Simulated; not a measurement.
CrAgS2, space group R3m: site moment.

Computed with an electronic-structure code: PBE with U = 3.5 eV on Cr d; plane-wave spin-polarised DFT, collinear, default PAW files, self-consistent single point. Settings: cutoff 420 eV, 10×10×5 k-mesh, Fermi-Dirac occupations, smearing width 0.02 eV, search for lower states off, initial order antiferro q=(0,0,1/2) +-, supercell matrix ([1, 0, 0], [0, 1, 0], [0, 0, 2]), start orbitals matrices of the lowest run so far, starting moments 3 -3 0 0 0 0 0 0 μB. Functional: PBE with U = 3.5 eV on Cr d. The state is antiferromagnetic and need not be the lowest. The cell is a database entry; whether it is the phase that this substance takes at low temperature was not checked, so the results belong to this structure alone. The program's own search for lower states was off in the run that this rests on.

The database entry behind the starting cell differs from later determinations by our own check (c about 0.3 % short), so it need not match the best structure at ambient conditions.

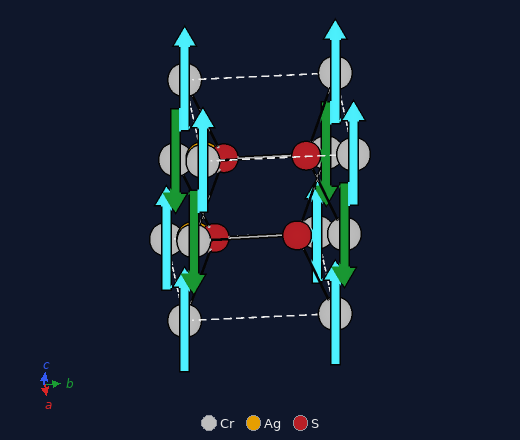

Site moment as arrows, the longest 2.86 μB. Up and down stand for the sign. Arrows give size and sign along the axis of quantisation, drawn up and down the page. The two directions have two colours. Bonds to atoms that aren't drawn are left out. Some periodic images of atoms are drawn too.

Question: Describe the result.

Opposed moments of equal size cancel, so the cell has no net moment. Symmetry leaves 4 kinds of site among the 8 atoms, and equivalent atoms carry values of equal size. Of the site moment by atom, the largest in size is 2.86 μB, on Cr1.

Cost of the run (SCF, PBE+U, spin-polarised, CrAgS2, 8 atoms, k-mesh 10×10×5, cutoff 420 eV): 3.6 min of wall time on 2 threads of Arm Neoverse N1, shared host.

[Hosts, paths, dates, database ids (printed as entryN), source tags and the programs' standing remarks are cut or masked in the printed files.]

[Where a cell is said to come from a database of computed structures, the database is the Materials Project.]
